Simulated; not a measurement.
# ZnSe (F-43m): V_Zn, q = +1, part 2 of 2

One charge state (+1) of a vacancy in ZnSe (F-43m), run in a cell of 54 host atoms with 1 Zn taken out.

Plane-wave PAW DFT, r2SCAN; relaxation and single points of a defect supercell at fixed charge in a uniform background.

So far: The structure; Relaxation, r2SCAN.

## (2) Relaxation, r2SCAN (continued)

Level of this step: plane-wave PAW DFT, r2SCAN; relaxation of all atoms of a defect supercell at fixed charge in a uniform background; PAW set soft_1.

The steps of the relaxation:

| step | energy less that of the first step (eV) | largest force component (eV/Å) |
| --- | --- | --- |
| 1 | 0.0000 | 0.7103 |
| 2 | -0.4586 | 0.2789 |
| 3 | -0.5555 | 0.0351 |
| 4 | -0.5566 | 0.0298 |
| 5 | -0.5577 | 0.0349 |
| 6 | -0.5605 | 0.0784 |
| 7 | -0.5413 | 0.1450 |
| 8 | -0.5635 | 0.0653 |
| 9 | -0.5613 | 0.0692 |
| 10 | -0.5666 | 0.0253 |
| 11 | -0.5654 | 0.0352 |
| 12 | -0.5676 | 0.0095 |

Relaxation steps 7, 9, 11 were tried and not accepted.

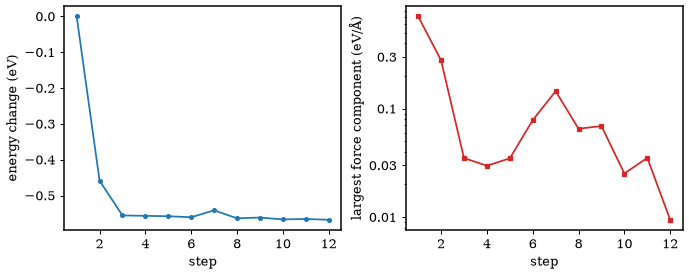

Energy and largest force along the relaxation.

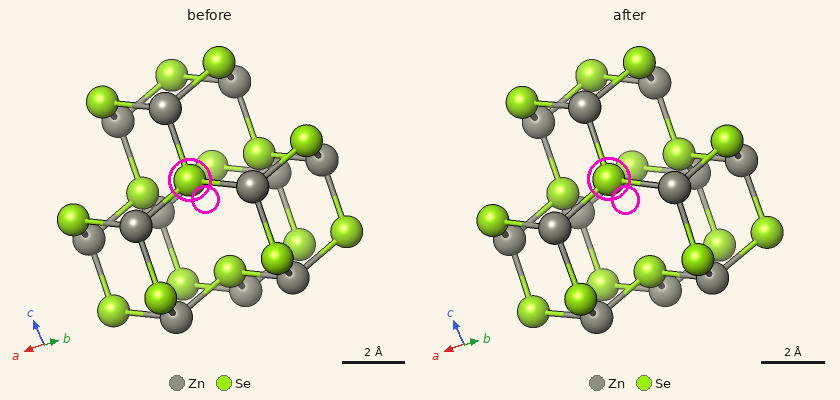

Before and after: the atoms that start within 5 Å of the centre. Se35, which moves most, is ringed if it is among them. A ring with no atom in it marks the empty centre.

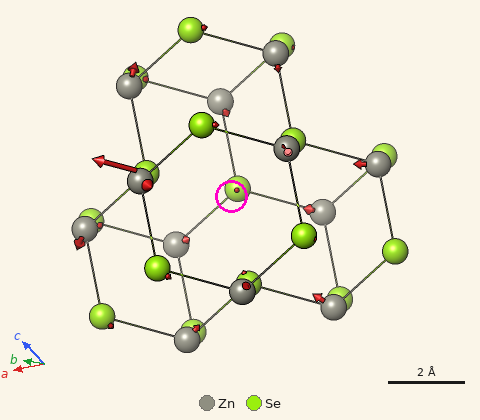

Displacements in the relaxation from the typed sites near the centre, exaggerated, the mean shift taken out; the longest in the cell stands for 0.16 Å. A ring marks the centre wherever it is empty.

The atoms that moved most (Å, from the sites as typed, ahead of the random displacement, the mean shift of all atoms taken out):

| atom | dx | dy | dz | length |
| --- | --- | --- | --- | --- |
| Se35 | 0.095 | 0.093 | 0.096 | 0.164 |
| Zn23 | 0.019 | -0.055 | 0.020 | 0.062 |
| Zn31 | 0.019 | 0.018 | -0.050 | 0.057 |
| Zn52 | -0.049 | 0.019 | 0.021 | 0.056 |
| Zn33 | 0.032 | 0.036 | 0.013 | 0.050 |
| Zn17 | 0.012 | 0.034 | 0.032 | 0.049 |
| Zn29 | 0.030 | 0.015 | 0.032 | 0.046 |
| Zn25 | -0.011 | -0.026 | 0.015 | 0.032 |

The largest force component ends at 0.0095 eV/Å, within the tolerance of 0.02 eV/Å. The energy fell by 0.57 eV, counted from the randomly displaced start.

Neighbours of the ideal centre at the end:

| atom | distance (Å) |
| --- | --- |
| Se34 | 2.438 |
| Se30 | 2.442 |
| Se18 | 2.444 |
| Se35 | 2.615 |
| Zn33 | 3.959 |
| Zn17 | 3.961 |
| Zn29 | 3.964 |
| Zn50 | 3.975 |
| Zn46 | 3.976 |
| Zn21 | 3.977 |
| Zn25 | 3.978 |
| Zn5 | 3.980 |
| Zn13 | 3.980 |
| Zn52 | 4.031 |
| Zn31 | 4.032 |
| Zn23 | 4.032 |

## (3) Levels and charges at this geometry

The relaxed structure is kept and the sampling changed to a 2×2×2 shifted mesh. This run also reports how far each state near the gap is spread, and the spin density at the nuclei.

The sampling is now a 2×2×2 shifted mesh.

The input, qp1_M3.point/input.yaml:

```yaml
crystal:
  checkpoint: "../qp1_M3.relax.run"
  host: checkpoint
total_charge: 1
basis:
  ecutwfc: 500
  xc_grid: 2
hamiltonian:
  xc: r2scan
  pseudopotentials: { kind: paw, paw: { folder: soft_1 } }
kpoints:
  mp_grid: { grid: [2, 2, 2], shift: [0.5, 0.5, 0.5] }
magnetization:
  spin_polarized: true
  initial_magnetization: 3
  spin_locking: { lock_magnetization: hard }
scf:
  occupations: { method: fermi_dirac, width: 0.01 }
  max_iter: 100
output:
  forces: true
  eigenvalues: true
  charged_corrections:
    epsilon: 7.48
    static_epsilon: 10.54
    defect_position: [0.333333, 0.666667, 0.666667]
  eigenstates: { localisation: true }
  populations: true
  efg: {}
checkpoint:
  read: "../qp1_M3.relax.run"
  write: "../qp1_M3.point.run"
  compress: false
  write_wavefunctions: false
  write_every: 100000
```

Launch:

```bash
$ dft run input.yaml --threads 6 --pin off --max-ram 37683MiB --backend cuda --events-out ev --progress --plain --runs-dir out
```

Numbers of over 12 decimals in the logs are rounded to 6 here.

Output:

```text
[...]
crystal.checkpoint: the structure is that of <dir>, a `relax` run, at its step 12: its result, under r2scan at a charge of 1 e; 53 atoms read, 0 with a starting moment; crystal.structure_sha256 for this input is
[...]
concurrent solve slots: 4 of 6 are kept, ahead of what memory takes: no pass of the eigensolver takes more rounds on 4
[...]
GPU FFT provider: cuFFT
GPU libraries: cuBLAS 13.8.2, cuFFT 12.4.0, cuSOLVER 12.3.4
Crystal: 53 atoms, lattice volume = 1227.092 Å³
Basis set: ecut = 500 eV, 30923 PW (Γ), exchange–correlation on 180×180×180 points (8 copies of the dense FFT grid, shifted against one another)
Bands: 448, of which v1, the nominal top of the filled ones, is band 372 counted from 1 (371 counted from 0)
Symmetry: 1 space group operations
[...]
k-points: 4 of 8 (time reversal used)
[...]
Stability of the state it starts from, as read at its close in the collinear treatment: not read, because the mixer in use, unlike msr1, does not test its closes by its own steps (another_mixer); its run was given moments
Starting moments: Σ|m| = 3 μB on 53 of 53 sites; this step starts from the density that it was given
[...]
GPU buffer pool allocated for 729000 grid points (all kernels)
[...]
SCF iter  14: F=-234425.268334 eV  HF=-234425.268334 eV  |F-HF|=2.71e-8  |Δ(HF+E_count)|=   4.63e-8  Δρ=9.44e-7 (↑9.44e-7 ↓9.03e-7)  dr2=4.11e-8  dr2_τ=1.12e-10  dr2_m=4.97e-10  M=3.000 μB ∫|m|=3.297 μB  ethr=1.35e-11  ⟨swp⟩=4.1  Hψ=11386  notcnv=0
SCF 1 converged in 14 iterations: F = -234425.268334 eV  dr2 = 4.11e-8
[...]
this state was not tested for a lower state beside it, because the mixer in use, unlike msr1, does not test its closes by its own steps (another_mixer; see scf.mixing.algorithm and scf.lower_state_search)
SCF converged after 14 iterations
Magnetization: 3.0000 μB (373.0000 up, 370.0000 down)
Absolute magnetization: 3.2551 μB (∫|ρ↑−ρ↓|, with the PAW one-centre terms)
[...]
Per-site moments (μB) at R_I (Å): [(0.00422942, 1.007126), (0.022404, 1.007126), (0.00416513, 1.007650), [... 50 left out ...]
Free energy (F): -234425.268334 eV
[...]
Internal energy: -234425.262919 eV  (E = F + TS)
E sigma→0 (E₀):  -234425.265626 eV
Entropy (-TS):   -0.005415 eV (-0.102 meV/atom)
Fermi energy:    5.838938 (↑ 7.217949, ↓ 5.743672) eV
[...]
--- Forces (eV/Å), atoms counted from 1 ---
  atom   1  Zn    -0.02247879    -0.00615345    -0.00325543
  atom   2  Se     0.01888275    -0.00388159    -0.00556990
  [... 14 atoms left out ...]
  atom  17  Zn     0.02398559    -0.03464613    -0.03011785
  atom  18  Se    -0.03499713     0.05496531     0.05333718
  [... 2 atoms left out ...]
  atom  21  Zn    -0.07941685    -0.03327969    -0.03264902
  [... 7 atoms left out ...]
  atom  29  Zn    -0.03453043     0.02379160    -0.03744321
  atom  30  Se     0.05733747    -0.03024126     0.05378100
  [... 2 atoms left out ...]
  atom  33  Zn    -0.02794376    -0.03414864     0.02638446
  atom  34  Se     0.05078558     0.05012080    -0.03749424
  atom  35  Se    -0.04951455    -0.04871614    -0.05598468
  [... 10 atoms left out ...]
  atom  46  Zn    -0.03614538    -0.03527568    -0.07692353
  [... 3 atoms left out ...]
  atom  50  Zn    -0.03256769    -0.07693956    -0.03353802
  [... 3 atoms left out ...]
  max |Σ_I F_I| component: 4.64e-4 eV/Å
--- PAW observables at the nuclei: V_zz in 10²¹ V/m², potentials from the cell's mean, atoms counted from 1 ---
  [... 32 lines on atoms farther from the defect left out ...]
  atom  17  Zn V_zz =    -1.689002   η = 0.6086   by run symmetry: allowed
            electrostatic potential = -3942.389902 V   contact ρ = 169881.004068 e/Å³   contact ρ_s (e/Å³): all electrons -0.357308, valence -0.351692
  atom  18  Se V_zz =    +4.734335   η = 0.2671   by run symmetry: allowed
[...]
atom  21  Zn V_zz =    +1.100732   η = 0.9545   by run symmetry: allowed
[...]
atom  29  Zn V_zz =    -1.699918   η = 0.5993   by run symmetry: allowed
[...]
atom  30  Se V_zz =    +4.683477   η = 0.2641   by run symmetry: allowed
[...]
atom  33  Zn V_zz =    -1.685772   η = 0.6121   by run symmetry: allowed
[...]
atom  34  Se V_zz =    +4.708550   η = 0.2668   by run symmetry: allowed
[...]
atom  35  Se V_zz =   +18.716468   η = 0.0014   by run symmetry: allowed
[...]
atom  46  Zn V_zz =    +1.099786   η = 0.9832   by run symmetry: allowed
[...]
atom  50  Zn V_zz =    +1.097784   η = 0.9688   by run symmetry: allowed
[...]
--- Charged-cell corrections in eV (Makov–Payne, q = +1.000 e, ε = 7.480 of the electrons, 10.540 with the ions) ---
[...]
E_corr1          = +0.259677  (monopole, q²α_M/2εL)
  F Makov-Payne    = n/a  (the rows are of the electrons' constant alone; dft place-levels tells what screens the charge)
[...]
--- Band table (eV; the first three rows and the last of 8) ---
[...]
[... further k-points left out ...]
--- Löwdin populations: 53 sites ---
  site symbol       q [e]    m [muB]
     0     Zn     10.7024     0.0003
     1     Se     17.0777     0.0381
  [... 14 atoms left out ...]
    16     Zn     10.7040     0.0001
    17     Se     16.8918     0.3594
  [... 2 atoms left out ...]
    20     Zn     10.7028    -0.0008
  [... 7 atoms left out ...]
    28     Zn     10.7042     0.0001
    29     Se     16.8922     0.3584
  [... 2 atoms left out ...]
    32     Zn     10.7041     0.0001
    33     Se     16.8919     0.3584
    34     Se     16.7909     0.5795
  [... 10 atoms left out ...]
    45     Zn     10.7028    -0.0008
  [... 3 atoms left out ...]
    49     Zn     10.7027    -0.0008
  [... 3 atoms left out ...]
  spilling = 0.006397 (of n_electrons = 743.000000)
```

The job ended after 34 s (1 × NVIDIA H100 80GB HBM3 with 6 threads of AMD EPYC 7R13 (Zen 3), shared host; peak memory 3.8 GiB).

Reading the cycles: dr2 is the Hartree energy of the density residual (eV), the measure of convergence; HF is the Harris–Foulkes estimate of the energy, which meets the free energy F at convergence.

Under r2SCAN at a 2×2×2 shifted mesh the largest force component on this structure is 0.11 eV/Å, so it isn't at rest in these settings.

From eigenstates.tsv, first k-point; energies on the run's zero. The participation number counts the atoms that a state is spread over, of 53; bands count from 0.

| spin | band | energy (eV) | occupation | participation | largest share on | share |
| --- | --- | --- | --- | --- | --- | --- |
| down | 362 | 5.294 | 1.00 | 32.1 | Se43 | 0.09 |
| down | 363 | 5.294 | 1.00 | 32.1 | Se39 | 0.08 |
| down | 364 | 5.325 | 1.00 | 39.0 | Se10 | 0.05 |
| down | 365 | 5.386 | 1.00 | 34.8 | Se30 | 0.05 |
| down | 366 | 5.508 | 1.00 | 33.4 | Se4 | 0.06 |
| down | 367 | 5.508 | 1.00 | 33.4 | Se8 | 0.06 |
| down | 368 | 5.781 | 0.02 | 27.3 | Se30 | 0.09 |
| down | 369 | 5.781 | 0.02 | 27.3 | Se18 | 0.12 |
| down | 370 | 5.972 | 0.00 | 3.4 | Se35 | 0.53 |
| down | 371 | 6.191 | 0.00 | 10.0 | Se30 | 0.24 |
| down | 372 | 6.191 | 0.00 | 10.0 | Se18 | 0.25 |
| up | 367 | 5.377 | 1.00 | 27.4 | Se30 | 0.10 |
| up | 368 | 5.377 | 1.00 | 27.6 | Se34 | 0.10 |
| up | 369 | 5.555 | 1.00 | 26.4 | Se18 | 0.12 |
| up | 370 | 5.555 | 1.00 | 26.4 | Se34 | 0.12 |
| up | 371 | 5.934 | 1.00 | 35.3 | Se30 | 0.07 |
| up | 372 | 5.934 | 1.00 | 35.3 | Se34 | 0.07 |
| up | 373 | 8.495 | 0.00 | 50.6 | Zn1 | 0.03 |
| up | 374 | 9.185 | 0.00 | 44.7 | Zn23 | 0.03 |
| up | 375 | 9.391 | 0.00 | 38.5 | Zn9 | 0.06 |
| up | 376 | 9.594 | 0.00 | 40.2 | Zn38 | 0.05 |
| up | 377 | 9.594 | 0.00 | 40.2 | Zn1 | 0.06 |

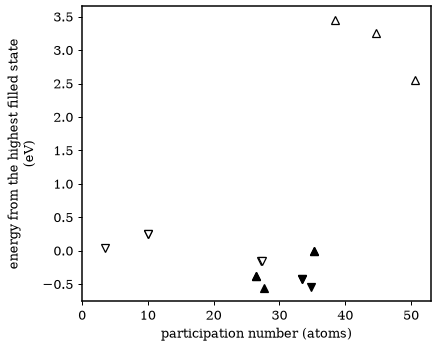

States next to the filling edge at the first k-point: energy against spread. Filled marks are occupied, open marks empty; triangles up and down are the spins.

Valence electrons by atom (Löwdin), nearest atoms first, with the excess over far atoms of the same element, which can also hold differences between inequivalent host sites (the log counts sites from 0):

| atom | distance from the centre (Å) | electrons | excess |
| --- | --- | --- | --- |
| Se34 | 2.44 | 16.892 | -0.166 |
| Se30 | 2.44 | 16.892 | -0.166 |
| Se18 | 2.44 | 16.892 | -0.166 |
| Se35 | 2.61 | 16.791 | -0.267 |
| Zn33 | 3.96 | 10.704 | 0.002 |
| Zn17 | 3.96 | 10.704 | 0.002 |
| Zn29 | 3.96 | 10.704 | 0.002 |
| Zn50 | 3.98 | 10.703 | 0.001 |

The largest moments in the atoms' spheres: Se35 0.32, Se18 0.20, Se34 0.20, Se30 0.20, Se24 0.08, Se53 0.08 μB.

Isotropic hyperfine couplings from the contact spin densities (Fermi contact term with core polarisation, no dipolar part), the largest:

| atom | isotope | distance from the centre (Å) | contact spin density (e/Å³) | A (MHz) |
| --- | --- | --- | --- | --- |
| Se34 | 77Se | 2.44 | 1.12 | 47.6 |
| Se18 | 77Se | 2.44 | 1.12 | 47.4 |
| Se30 | 77Se | 2.44 | 1.12 | 47.4 |
| Se35 | 77Se | 2.61 | 1.08 | 45.7 |
| Se24 | 77Se | 6.16 | 0.314 | 13.3 |
| Se53 | 77Se | 6.17 | 0.311 | 13.1 |
| Se32 | 77Se | 6.17 | 0.309 | 13.1 |
| Se41 | 77Se | 6.17 | 0.217 | 9.2 |
| Se49 | 77Se | 6.17 | 0.216 | 9.1 |
| Se20 | 77Se | 6.17 | 0.216 | 9.1 |

From the caveats of place-levels on the r2SCAN run of this state at a 2×2×2 shifted mesh, each cut to its opening words:

- charge +1 (3 μB): it parts from the run at its places by a charge that spreads by about 1.9 Å along one vector (1.7 Å or more is wide), by its potential at epsilon 7.48, taken [...]
- charge +1 (3 μB): the host's ions (past the first shell or, of a walk that freed a part, those that it held) aren't shown at rest: they stand up to 0.062 Å off their sites, 0.91 [...]
- charge +1 (3 μB): its moments are held at its close (magnetization.spin_locking), by a field of 0.095 eV a Bohr magneton, and its energy and levels are of the state that this [...]
- charge +1 (3 μB): flagged: stability check not made

## (4) Summary of results

```json
{"charge": "+1", "total moment": "3.00 μB, locked in the input", "energy over the lowest state of this charge, uncorrected": "0.09 eV", "energy gained in the first finished relaxation of this state as set up": "0.57 eV, from the randomly displaced start", "largest displacement from the ideal sites": "0.16 Å", "atoms nearest to the centre": "Se 2.44, Se 2.44, Se 2.44, Se 2.61, Zn 3.96, Zn 3.96, Zn 3.96, Zn 3.98, Zn 3.98, Zn 3.98, Zn 3.98, Zn 3.98, Zn 3.98 Å", "states at the filling edge": "filled in part", "largest moment in an atom's sphere": "0.32 μB on Se35"}
```

In words: At charge +1 the cell relaxes by 0.57 eV from its start (a figure that depends in part on that start) in its first finished relaxation; after the last one (r2SCAN) atoms stand up to 0.16 Å from the ideal sites. place-levels (r2SCAN) holds charge +1 at 1 μB (lowest) and 3 μB (0.13 eV over the lowest), and puts (+1/0) at -0.04 eV (with band filling) above the valence top, with a gap of 1.86 eV. Another run of this charge, with another spin or start, lies 0.09 eV lower under r2SCAN at a 2×2×2 shifted mesh, a margin that sampling or further relaxation can turn. The energy fell by 0.568 eV from the randomly displaced start; against the sites as typed, Se35 ends farthest off, by 0.16 Å, once the mean shift is taken out. Under r2SCAN at a 2×2×2 shifted mesh, some levels at the filling edge are filled in part, under a smearing of 0.01 eV. Under r2SCAN the spin or a carrier reads as spread out; as far as it is, those hyperfine couplings shrink as the cell grows and aren't those of a centre alone. What this leaves open: r2SCAN makes the gap too small and tends to spread out bound carriers; force components of up to 0.11 eV/Å remain in a run at the final settings.

[Logs are printed without paths, hosts, clocks, repeated set-up lines and the standing remarks that a program may print on its own settings, such as how far it seeks lower states.]

[Hosts, paths, dates, database ids (printed as entryN), source tags and the programs' standing remarks are cut or masked in the printed files.]

[A defect's name tells the site on which it was built; relaxed atoms can leave that site.]

[For some hosts the program warned that the k-mesh of the response run may be too coarse for force constants and the static dielectric constant; such warnings are not shown here.]
